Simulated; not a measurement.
# V: one cell, many SCF starts

How much does the result for V depend on the starting moments? The same cell is run from several starts. System: V, its deposited structure (space group Im-3m, primitive cell doubled); the cell holds 2 atoms. Source: COD entry 4105683.

Method: DFT PBE, PAW, plane waves, scalar-relativistic.

### Step 1. The starting structure

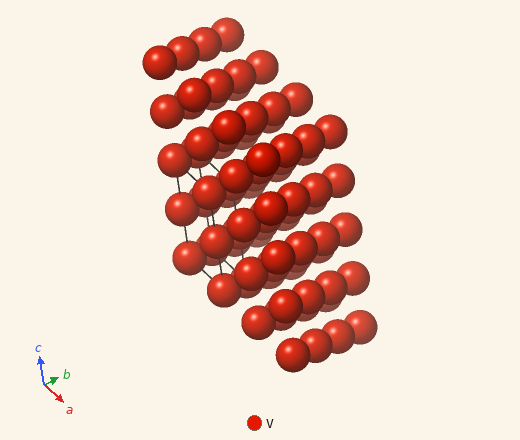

The starting structure, seen slightly off an axis (vanadium red). 3×3×2 cells are drawn. Atoms on the faces are drawn again on the opposite ones.

Coordinates:

```cif
data_structure
_symmetry_space_group_name_H-M 'Im-3m'
_symmetry_Int_Tables_number 229
_cell_length_a 3.0160
_cell_length_b 3.0160
_cell_length_c 3.0160
_cell_angle_alpha 90.000
_cell_angle_beta 90.000
_cell_angle_gamma 90.000
_cell_volume 27.43
loop_
_atom_site_label
_atom_site_type_symbol
_atom_site_symmetry_multiplicity
_atom_site_Wyckoff_symbol
_atom_site_fract_x
_atom_site_fract_y
_atom_site_fract_z
_atom_site_occupancy
V1 V 2 a 0.00000 0.00000 0.00000 1
```

Atoms are counted from 1 in the order of input.yaml (V2 and so on).

First come: parallel moments, plain SCF; opposed moments +-, plain SCF; no spin polarisation; spin on, no moments given (the program may seed its own), plain SCF. Further starts follow from what these give.

A plain SCF has the search for lower states switched off and ends at the first converged state. Ends within 0.2 meV/atom and 0.1 μB count as one state.

Moments by site are taken inside atomic spheres; the rest lies between them.

### Step 2. Parallel moments, plain SCF

input.yaml reads:

```yaml
crystal:
  lattice:
    - [-1.50798, 1.50798, 1.50798]
    - [1.50798, -1.50798, 1.50798]
    - [3.01596, 3.01596, -3.01596]
  atoms:
    - { symbol: V, position: [0.0, 0.0, 0.0], spin: 2.0 }
    - { symbol: V, position: [0.0, 0.0, 0.5], spin: 2.0 }
magnetization:
  spin_polarized: true
hamiltonian:
  xc: pbe
  pseudopotentials: { kind: paw }
basis:
  ecutwfc: 420
kpoints:
  mp_grid: { grid: [11, 11, 6] }
scf:
  occupations: { method: fermi_dirac, width: 0.1 }
  lower_state_search: "off"
output:
  forces: true
  stress: true
```

The log of the run, cut to the lines that bear on the results:

```text
Warning: crystal.symmetry: narrowed to the stabiliser of the k-point mesh — unitary ops 16 → 8; excluded 8 operations that carry a point of the 11×11×6 mesh (shift [0, 0, 0]) off the mesh (the run samples exactly the mesh kpoints.mp_grid names, as under crystal.symmetry.detect: false, and [...]
Pseudopotentials: kind: paw
Pseudopotential: V, paw, valence charge 13, recommended cutoff 420 eV (normal), V.paw
Functional definition: PBE
[...]
Crystal: 2 atoms, lattice volume = 27.433 Å³
Basis set: ecut = 420 eV, 517 PW (Γ), exchange–correlation on 36×36×72 points (8 copies of the dense FFT grid, shifted against one another)
Bands: 19, of which v1, the nominal top of the filled ones, is band 13 counted from 1 (12 counted from 0)
Symmetry: 8 space group operations
k-points: 204 of 726
[...]
Starting moments: Σ|m| = 4 μB on 2 of 2 sites
[...]
SCF iter   1: F=—  HF=-5824.402626 eV  |F-HF|=—  |Δ(HF+E_count)|=         —  Δρ=1.51e-1 (↑1.51e-1 ↓7.89e-2)  dr2=1.70e0  dr2_m=3.20e0  M=1.650 μB ∫|m|=1.650 μB  β_m=0.30  ethr=3.10e-3  ⟨swp⟩=3.7  Hψ=27590  notcnv=0
[...]
spin-set hold released at iteration 8 (site moments contracting): the magnetisation degrees of freedom join the quasi-Newton model from the next iteration; the mixer history was flushed
[...]
SCF iter  18: F=-5824.873938 eV  HF=-5824.873938 eV  |F-HF|=1.82e-12  |Δ(HF+E_count)|=  4.29e-10  Δρ=1.43e-7 (↑1.43e-7 ↓1.12e-7)  dr2=2.60e-12  dr2_m=2.83e-12  M=0.000 μB ∫|m|=0.000 μB  ethr=1.00e-12  ⟨swp⟩=1.0  Hψ=22165  notcnv=0
WARN: the starting moments were not kept: the SCF closed with an absolute magnetisation of 4.4e-6 μB, where they sum to 4 μB in size (2 sites). That is at most 0.1 of that sum. Measured as dr2_m measures the in/out step, that magnetisation stands 5.8e-12 eV from none, at or under the [...]
SCF converged after 18 iterations
Magnetization: 0.0000 μB (13.0000 up, 13.0000 down)
Absolute magnetization: 0.0000 μB (∫|ρ↑−ρ↓|, with the PAW one-centre terms)
Spin contamination: 0.0000 ħ² per cell (⟨S²⟩ above its minimum at these occupations)
Per-site moments (μB) at R_I (Å): [(1.8316177447470119e-6, 1.077407915429058), (1.8316177447425645e-6, 1.077407915429058)]
Free energy (F): -5824.873938 eV
[...]
E sigma→0 (E₀):  -5824.814800 eV
Entropy (-TS):   -0.118275 eV (-59.137 meV/atom)
Fermi energy:    16.203833 eV
[...]
--- Forces (eV/Å), atoms counted from 1 ---
  atom   1  V      0.00000000     0.00000000     0.00000000
  atom   2  V      0.00000000     0.00000000     0.00000000
[...]
--- Stress (GPa, compression-positive) ---
       -3.037831      -0.074531       0.071784
       -0.074531      -3.037831       0.071784
        0.071784       0.071784      -3.050616
  P = ⅓ Tr σ = -3.0421 GPa (-30.421 kbar)
```

Run time: 8.9 s. Hardware: 2 threads of an x86-64 CPU, shared host; peak memory 0.48 GiB.

Result: non-magnetic, no gap on the k-mesh.

### Step 3. Opposed moments +-, plain SCF

input.yaml, as its differences from that of step 2:

```diff
@@ -7,3 +7,3 @@
     - { symbol: V, position: [0.0, 0.0, 0.0], spin: 2.0 }
-    - { symbol: V, position: [0.0, 0.0, 0.5], spin: 2.0 }
+    - { symbol: V, position: [0.0, 0.0, 0.5], spin: -2.0 }
 magnetization:
```

The log of the run, cut to the lines that bear on the results:

```text
Warning: crystal.symmetry: narrowed to the stabiliser of the k-point mesh — unitary ops 8 → 4; excluded 4 operations that carry a point of the 11×11×6 mesh (shift [0, 0, 0]) off the mesh (the run samples exactly the mesh kpoints.mp_grid names, as under crystal.symmetry.detect: false, and [...]
[... 11 lines as in an earlier run ...]
Symmetry: 4 space group operations
[... 5 lines as in an earlier run ...]
Starting moments: Σ|m| = 4 μB on 2 of 2 sites
[... 2 lines as in an earlier run ...]
spin-down is spin-up translated by (0, 0, 0.5): one eigenproblem is solved per k-point and the antiferromagnetic symmetry of the starting moments is kept exactly by this SCF (crystal.symmetry.spin_inversion_symmetry: false solves both channels; [...]
SCF iter   1: F=—  HF=-5824.634967 eV  |F-HF|=—  |Δ(HF+E_count)|=         —  Δρ=1.01e-1 (↑1.01e-1 ↓1.01e-1)  dr2=1.58e0  dr2_m=2.15e0  M=0.000 μB ∫|m|=2.059 μB  β_m=0.30  ethr=3.10e-3  ⟨swp⟩=3.8  Hψ=13848  notcnv=0
[...]
spin-set hold released at iteration 10 (site moments contracting): the magnetisation degrees of freedom join the quasi-Newton model from the next iteration; the mixer history was flushed
[...]
SCF iter  21: F=-5824.873938 eV  HF=-5824.873938 eV  |F-HF|=5.46e-12  |Δ(HF+E_count)|=  1.25e-10  Δρ=1.38e-7 (↑1.38e-7 ↓1.38e-7)  dr2=8.86e-13  dr2_m=4.44e-12  M=0.000 μB ∫|m|=0.000 μB  ethr=1.00e-12  ⟨swp⟩=1.0  Hψ=9669  notcnv=0
WARN: the starting moments were not kept: the SCF closed with an absolute magnetisation of 1.3e-5 μB, where they sum to 4 μB in size (2 sites). That is at most 0.1 of that sum. Measured as dr2_m measures the in/out step, that magnetisation stands 5.6e-11 eV from none, at or under the [...]
SCF converged after 21 iterations
Magnetization: 0.0000 μB (13.0000 up, 13.0000 down)
Absolute magnetization: 0.0000 μB (∫|ρ↑−ρ↓|, with the PAW one-centre terms)
Spin contamination: 0.0000 ħ² per cell (⟨S²⟩ above its minimum at these occupations)
Per-site moments (μB) at R_I (Å): [(-5.814327951517053e-6, 1.077407915429058), (5.814327951517053e-6, 1.077407915429058)]
Free energy (F): -5824.873938 eV
[...]
E sigma→0 (E₀):  -5824.814800 eV
Entropy (-TS):   -0.118275 eV (-59.137 meV/atom)
Fermi energy:    16.203832 eV
[... 24 lines left out: energy terms, forces, stress ...]
```

Run time: 5.5 s. Hardware: 2 threads of an x86-64 CPU, shared host; peak memory 0.47 GiB.

Nothing new: the 21 iterations lead to the state found in step 2 (non-magnetic).

### Step 4. No spin polarisation

input.yaml, as its differences from that of step 3:

```diff
@@ -6,6 +6,4 @@
   atoms:
-    - { symbol: V, position: [0.0, 0.0, 0.0], spin: 2.0 }
-    - { symbol: V, position: [0.0, 0.0, 0.5], spin: -2.0 }
-magnetization:
-  spin_polarized: true
+    - { symbol: V, position: [0.0, 0.0, 0.0] }
+    - { symbol: V, position: [0.0, 0.0, 0.5] }
 hamiltonian:
```

The log of the run, cut to the lines that bear on the results:

```text
[... 11 lines as in an earlier run ...]
Bands: 17, of which v1, the nominal top of the filled ones, is band 13 counted from 1 (12 counted from 0)
[... 5 lines as in an earlier run ...]
[...]
[... 2 lines as in an earlier run ...]
SCF iter   1: F=—  HF=-5824.873533 eV  |F-HF|=—  |Δ(HF+E_count)|=         —  Δρ=4.17e-3  dr2=1.34e-3  ethr=1.77e-3  ⟨swp⟩=3.7  Hψ=12543  notcnv=0
[...]
SCF iter   6: F=-5824.873938 eV  HF=-5824.873938 eV  |F-HF|=2.41e-8  |Δ(HF+E_count)|=   1.56e-7  Δρ=1.12e-5  dr2=2.63e-8  ethr=3.85e-10  ⟨swp⟩=2.0  Hψ=11954  notcnv=0
[...]
SCF converged after 6 iterations
Free energy (F): -5824.873938 eV
[...]
E sigma→0 (E₀):  -5824.814801 eV
Entropy (-TS):   -0.118273 eV (-59.137 meV/atom)
Fermi energy:    16.203912 eV
[... 24 lines left out: energy terms, forces, stress ...]
```

It took 1.9 s on 2 threads of an x86-64 CPU, shared host; peak memory 0.42 GiB.

This is the state of step 2 again (non-magnetic), after 6 iterations.

### Step 5. Spin on, no moments given (the program may seed its own), plain SCF

input.yaml, as its differences from that of step 4:

```diff
@@ -21 +21,3 @@
   stress: true
+magnetization:
+  spin_polarized: true
```

The log of the run, cut to the lines that bear on the results:

```text
[... 1 line as in an earlier run ...]
band count auto-derived: 20 (N_el = 26.0; filled up to band 13; 17 by the electrons, moments and atoms)
[... 10 lines as in an earlier run ...]
Bands: 20, of which v1, the nominal top of the filled ones, is band 13 counted from 1 (12 counted from 0)
[... 8 lines as in an earlier run ...]
SCF iter   1: F=—  HF=-5825.444574 eV  |F-HF|=—  |Δ(HF+E_count)|=         —  Δρ=4.40e-2 (↑4.40e-2 ↓4.40e-2)  dr2=1.94e0  dr2_m=0.00e0  M=0.000 μB ∫|m|=0.000 μB  β_m=0.30  ethr=3.10e-3  ⟨swp⟩=3.9  Hψ=14581  notcnv=0  defer=21
[...]
SCF iter  12: F=-5824.873938 eV  HF=-5824.873938 eV  |F-HF|=1.23e-9  |Δ(HF+E_count)|=   6.57e-8  Δρ=2.32e-6 (↑2.32e-6 ↓2.32e-6)  dr2=2.65e-9  dr2_m=0.00e0  M=0.000 μB ∫|m|=0.000 μB  ethr=3.85e-10  ⟨swp⟩=3.0  Hψ=9539  notcnv=0
[...]
this state was not tested for a lower state beside it, because too few of the mixer's solves of this state at the end of the SCF gave a reading for the test (the SCF was short, the solves that were read can be of a state that the SCF has left, the mixer's history had been emptied shortly [...]
SCF converged after 12 iterations
Magnetization: 0.0000 μB (13.0000 up, 13.0000 down)
Absolute magnetization: 0.0000 μB (∫|ρ↑−ρ↓|)
Spin contamination: 0.0000 ħ² per cell (⟨S²⟩ above its minimum at these occupations)
Per-site moments (μB) at R_I (Å): [(0.0, 1.077407915429058), (0.0, 1.077407915429058)]
Free energy (F): -5824.873938 eV
[...]
E sigma→0 (E₀):  -5824.814800 eV
Entropy (-TS):   -0.118275 eV (-59.137 meV/atom)
Fermi energy:    16.203836 eV
[... 24 lines left out: energy terms, forces, stress ...]
```

Wall time 4.7 s (2 threads of an x86-64 CPU, shared host); peak memory 0.48 GiB.

The run ends in the same state as step 2 (non-magnetic); it took 12 iterations.

### Step 6. Parallel moments scaled by 0.2, plain SCF

input.yaml, as its differences from that of step 5:

```diff
@@ -6,4 +6,6 @@
   atoms:
-    - { symbol: V, position: [0.0, 0.0, 0.0] }
-    - { symbol: V, position: [0.0, 0.0, 0.5] }
+    - { symbol: V, position: [0.0, 0.0, 0.0], spin: 0.4 }
+    - { symbol: V, position: [0.0, 0.0, 0.5], spin: 0.4 }
+magnetization:
+  spin_polarized: true
 hamiltonian:
@@ -21,3 +23 @@
   stress: true
-magnetization:
-  spin_polarized: true
```

The log of the run, cut to the lines that bear on the results:

```text
[... 11 lines as in an earlier run ...]
Bands: 18, of which v1, the nominal top of the filled ones, is band 13 counted from 1 (12 counted from 0)
[... 6 lines as in an earlier run ...]
Starting moments: Σ|m| = 0.8 μB on 2 of 2 sites
[... 2 lines as in an earlier run ...]
SCF iter   1: F=—  HF=-5825.407356 eV  |F-HF|=—  |Δ(HF+E_count)|=         —  Δρ=6.22e-2 (↑6.22e-2 ↓2.76e-2)  dr2=1.93e0  dr2_m=9.68e-2  M=0.441 μB ∫|m|=0.441 μB  β_m=0.30  ethr=3.10e-3  ⟨swp⟩=3.4  Hψ=25966  notcnv=0
[...]
spin-set hold released at iteration 9 (site moments contracting): the magnetisation degrees of freedom join the quasi-Newton model from the next iteration; the mixer history was flushed
[...]
SCF iter  17: F=-5824.873938 eV  HF=-5824.873938 eV  |F-HF|=9.09e-13  |Δ(HF+E_count)|=   1.14e-9  Δρ=3.40e-7 (↑2.07e-7 ↓3.40e-7)  dr2=2.31e-11  dr2_m=9.52e-12  M=-0.000 μB ∫|m|=0.000 μB  ethr=1.00e-12  ⟨swp⟩=1.0  Hψ=21139  notcnv=0
WARN: the starting moments were not kept: the SCF closed with an absolute magnetisation of 4.6e-6 μB, where they sum to 0.8 μB in size (2 sites). That is at most 0.1 of that sum. Measured as dr2_m measures the in/out step, that magnetisation stands 5.0e-12 eV from none, at or under the [...]
SCF converged after 17 iterations
Magnetization: -0.0000 μB (13.0000 up, 13.0000 down)
Absolute magnetization: 0.0000 μB (∫|ρ↑−ρ↓|, with the PAW one-centre terms)
Spin contamination: 0.0000 ħ² per cell (⟨S²⟩ above its minimum at these occupations)
Per-site moments (μB) at R_I (Å): [(-4.0328116117252857e-7, 1.077407915429058), (-4.0328116114845123e-7, 1.077407915429058)]
Free energy (F): -5824.873938 eV
[...]
E sigma→0 (E₀):  -5824.814800 eV
Entropy (-TS):   -0.118275 eV (-59.137 meV/atom)
Fermi energy:    16.203833 eV
[... 24 lines left out: energy terms, forces, stress ...]
```

Wall time 8.1 s (2 threads of an x86-64 CPU, shared host); peak memory 0.48 GiB.

The run ends in the same state as step 2 (non-magnetic); it took 17 iterations.

### Step 7. Moments ++ scaled by 0.5, plain SCF

input.yaml, as its differences from that of step 6:

```diff
@@ -6,4 +6,4 @@
   atoms:
-    - { symbol: V, position: [0.0, 0.0, 0.0], spin: 0.4 }
-    - { symbol: V, position: [0.0, 0.0, 0.5], spin: 0.4 }
+    - { symbol: V, position: [0.0, 0.0, 0.0], spin: 1.0 }
+    - { symbol: V, position: [0.0, 0.0, 0.5], spin: 1.0 }
 magnetization:
```

The log of the run, cut to the lines that bear on the results:

```text
[... 18 lines as in an earlier run ...]
Starting moments: Σ|m| = 2 μB on 2 of 2 sites
[... 2 lines as in an earlier run ...]
SCF iter   1: F=—  HF=-5825.205450 eV  |F-HF|=—  |Δ(HF+E_count)|=         —  Δρ=9.13e-2 (↑9.13e-2 ↓2.28e-2)  dr2=1.85e0  dr2_m=6.48e-1  M=1.033 μB ∫|m|=1.033 μB  β_m=0.30  ethr=3.10e-3  ⟨swp⟩=3.4  Hψ=25967  notcnv=0
[...]
spin-set hold released at iteration 9 (site moments contracting): the magnetisation degrees of freedom join the quasi-Newton model from the next iteration; the mixer history was flushed
[...]
SCF iter  18: F=-5824.873938 eV  HF=-5824.873938 eV  |F-HF|=1.64e-11  |Δ(HF+E_count)|=    0.00e0  Δρ=2.39e-7 (↑2.39e-7 ↓2.12e-7)  dr2=3.40e-12  dr2_m=1.14e-11  M=0.000 μB ∫|m|=0.000 μB  ethr=1.89e-12  ⟨swp⟩=1.0  Hψ=21426  notcnv=0
WARN: the starting moments were not kept: the SCF closed with an absolute magnetisation of 7.5e-6 μB, where they sum to 2 μB in size (2 sites). That is at most 0.1 of that sum. Measured as dr2_m measures the in/out step, that magnetisation stands 1.5e-11 eV from none, at or under the [...]
SCF converged after 18 iterations
Magnetization: 0.0000 μB (13.0000 up, 13.0000 down)
Absolute magnetization: 0.0000 μB (∫|ρ↑−ρ↓|, with the PAW one-centre terms)
Spin contamination: 0.0000 ħ² per cell (⟨S²⟩ above its minimum at these occupations)
Per-site moments (μB) at R_I (Å): [(2.766624779162859e-6, 1.077407915429058), (2.7666247791605874e-6, 1.077407915429058)]
Free energy (F): -5824.873938 eV
[...]
E sigma→0 (E₀):  -5824.814800 eV
Entropy (-TS):   -0.118275 eV (-59.137 meV/atom)
Fermi energy:    16.203832 eV
[... 24 lines left out: energy terms, forces, stress ...]
```

It took 8.7 s on 2 threads of an x86-64 CPU, shared host; peak memory 0.47 GiB.

This is the state of step 2 again (non-magnetic), after 18 iterations.

### Step 8. A moment on one site alone, plain SCF

input.yaml, as its differences from that of step 7:

```diff
@@ -6,4 +6,4 @@
   atoms:
-    - { symbol: V, position: [0.0, 0.0, 0.0], spin: 1.0 }
-    - { symbol: V, position: [0.0, 0.0, 0.5], spin: 1.0 }
+    - { symbol: V, position: [0.0, 0.0, 0.0] }
+    - { symbol: V, position: [0.0, 0.0, 0.5], spin: 2.0 }
 magnetization:
```

The log of the run, cut to the lines that bear on the results:

```text
[... 18 lines as in an earlier run ...]
Starting moments: Σ|m| = 2 μB on 1 of 2 sites
[... 2 lines as in an earlier run ...]
SCF iter   1: F=—  HF=-5824.998550 eV  |F-HF|=—  |Δ(HF+E_count)|=         —  Δρ=1.03e-1 (↑1.03e-1 ↓5.07e-2)  dr2=1.78e0  dr2_m=1.21e0  M=1.003 μB ∫|m|=1.118 μB  β_m=0.30  ethr=3.10e-3  ⟨swp⟩=3.4  Hψ=25989  notcnv=0
[...]
spin-set hold released at iteration 10 (site moments contracting): the magnetisation degrees of freedom join the quasi-Newton model from the next iteration; the mixer history was flushed
[...]
SCF iter  27: F=-5824.873938 eV  HF=-5824.873938 eV  |F-HF|=1.56e-10  |Δ(HF+E_count)|=  4.18e-11  Δρ=6.51e-7 (↑2.50e-7 ↓6.51e-7)  dr2=1.80e-10  dr2_m=2.43e-11  M=-0.000 μB ∫|m|=0.000 μB  ethr=5.03e-12  ⟨swp⟩=1.0  Hψ=17854  notcnv=0
WARN: the starting moments were not kept: the SCF closed with an absolute magnetisation of 2.8e-5 μB, where they sum to 2 μB in size (1 site). That is at most 0.1 of that sum. Measured as dr2_m measures the in/out step, that magnetisation stands 2.6e-10 eV from none, at or under the [...]
SCF converged after 27 iterations
Magnetization: -0.0000 μB (13.0000 up, 13.0000 down)
Absolute magnetization: 0.0000 μB (∫|ρ↑−ρ↓|, with the PAW one-centre terms)
Spin contamination: 0.0000 ħ² per cell (⟨S²⟩ above its minimum at these occupations)
Per-site moments (μB) at R_I (Å): [(9.582128960482213e-6, 1.077407915429058), (-1.4894955994690366e-5, 1.077407915429058)]
Free energy (F): -5824.873938 eV
[...]
E sigma→0 (E₀):  -5824.814800 eV
Entropy (-TS):   -0.118275 eV (-59.137 meV/atom)
Fermi energy:    16.203835 eV
[... 24 lines left out: energy terms, forces, stress ...]
```

Run time: 12 s. Hardware: 2 threads of an x86-64 CPU, shared host; peak memory 0.46 GiB.

This is the state of step 2 again (non-magnetic), after 27 iterations.

### Step 9. Comparing the starts

```tsv
step	iterations	state	moments of V1 V2 (μB)	total (μB)	gap (eV)	pressure (GPa)	above lowest (meV/atom)
2	18	1	0.00 0.00	0.00	none	-3.0	0.0
3	21	1	0.00 0.00	0.00	none	-3.0	0.0
4	6	1	0.00 0.00	0.00	none	-3.0	0.0
5	12	1	0.00 0.00	0.00	none	-3.0	0.0
6	17	1	0.00 0.00	0.00	none	-3.0	0.0
7	18	1	0.00 0.00	0.00	none	-3.0	0.0
8	27	1	0.00 0.00	0.00	none	-3.0	0.0
```

States are numbered from the lowest. Starts by step: 2 parallel moments, plain SCF; 3 opposed moments +-, plain SCF; 4 no spin polarisation; 5 spin on, no moments given (the program may seed its own), plain SCF; 6 parallel moments scaled by 0.2, plain SCF; 7 moments ++ scaled by 0.5, plain SCF; 8 a moment on one site alone, plain SCF.

The 7 runs of this session took 49 s in all, from 1.9 s to 12 s each.

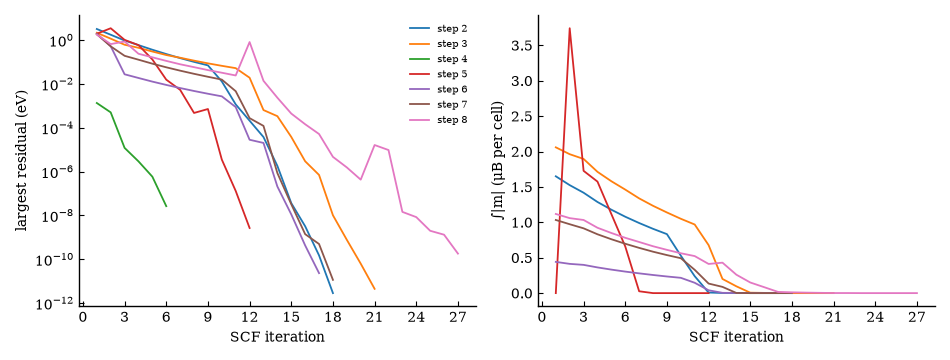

Residual and absolute moment along the iterations.

### Step 10. Results

```
                      quantity                    value
               distinct states  1 from 7 converged runs
lowest state from plain starts             non-magnetic
                  total moment         0.00 μB per cell
             gap on the k-mesh                     none
                      pressure                 -3.0 GPa
                 largest force               0.000 eV/Å
```

What this shows: Distinct end states: 1, from 7 converged runs. Spin polarisation gains nothing here: every starting moment dies out. These are lowest states among those tried, not proven ground states. The mesh has less symmetry than the lattice, which lowers the symmetry of the run.
